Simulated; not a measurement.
# Heat capacity of Ca₃SnO from its phonons

Ca₃SnO, cubic, space group Pm3̄m (No. 221), a = 4.774 Å. The phonons behind the curve were computed with PBEsol from force constants that density-functional perturbation theory gave on 2 × 2 × 2 wavevectors, at the computed lattice constants.

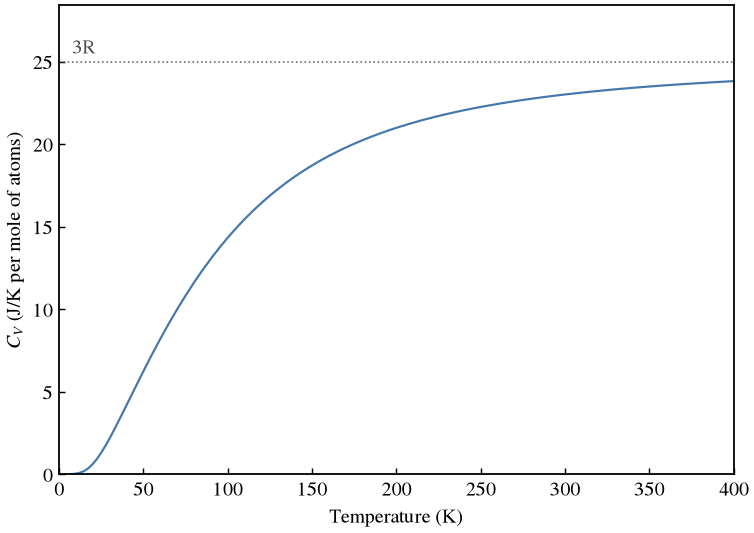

At 300 K the heat capacity is 23.0 J/K per mole of atoms, 92 % of the classical 3R = 24.9. Half of 3R is reached at 86 K and 90 % at 261 K. The highest phonon frequency is 389 cm⁻¹, which corresponds to 560 K: far below that temperature the stiffest modes are hardly excited. The calculation is harmonic and at constant volume, so a measured heat capacity at constant pressure lies somewhat higher at high temperature.

Measured cost: 3.8 min on 4 threads of Arm Neoverse V1, shared host (DFPT phonons, PBEsol, Ca3SnO, 5 atoms, k-mesh 8×8×8, cutoff 420 eV, q-mesh 2×2×2).
